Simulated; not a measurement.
# The band structure of ZnO by LDA, PBE and r²SCAN

Zincite (ZnO) (space group P6₃mc, No. 186), a = 3.249 Å and c = 5.206 Å. The same cell and path were run with LDA, PBE and r²SCAN. Each set has its zero at its own valence-band top.

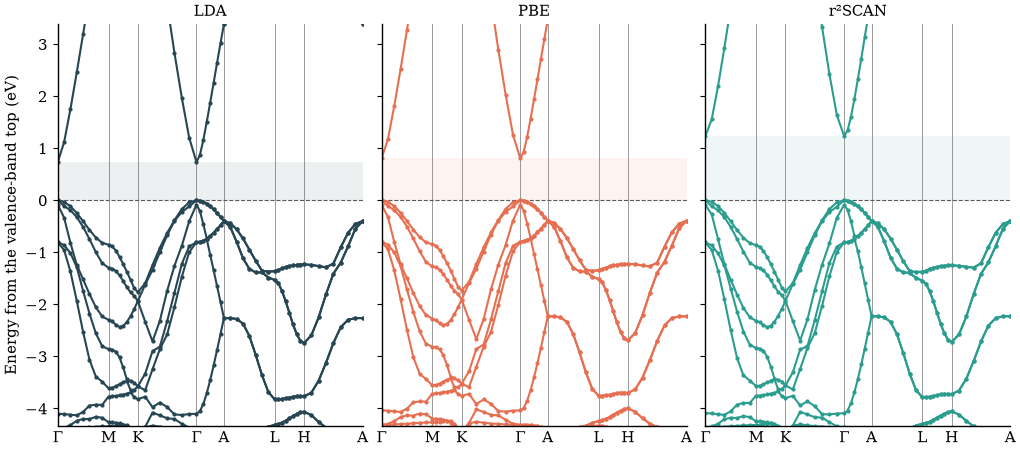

```
functional  gap on the path (eV)  smallest vertical gap (eV)  valence top  conduction bottom
       LDA                  0.73                        0.73            Γ                  Γ
       PBE                  0.80                        0.80            Γ                  Γ
    r²SCAN                  1.23                        1.23            Γ                  Γ
```

r²SCAN gives the widest gap on this path, 1.23 eV, and LDA the narrowest, 0.73 eV: 0.50 eV apart. Both band edges stay at the same points.

Values given without a source come from calculations.

Run times and hardware (ZnO, 4 atoms, k-mesh 9×9×6), all on 4 threads of Arm Neoverse V2, shared host:

| run | level | cutoff | dense mesh | wall time |
| --- | --- | --- | --- | --- |
| relaxation of atoms | LDA | 420 eV | – | 5.2 s |
| SCF, dense-mesh levels and bands, from a saved state | LDA | 420 eV | 24×24×12 | 10 s |
| SCF | r2SCAN | 500 eV | – | 3.3 s |
| SCF, dense-mesh levels and bands, from a saved state | r2SCAN | 500 eV | 18×18×10 | 12 s |
| SCF | PBE | 420 eV | – | 1.4 s |
| SCF, dense-mesh levels and bands, from a saved state | PBE | 420 eV | 24×24×12 | 11 s |
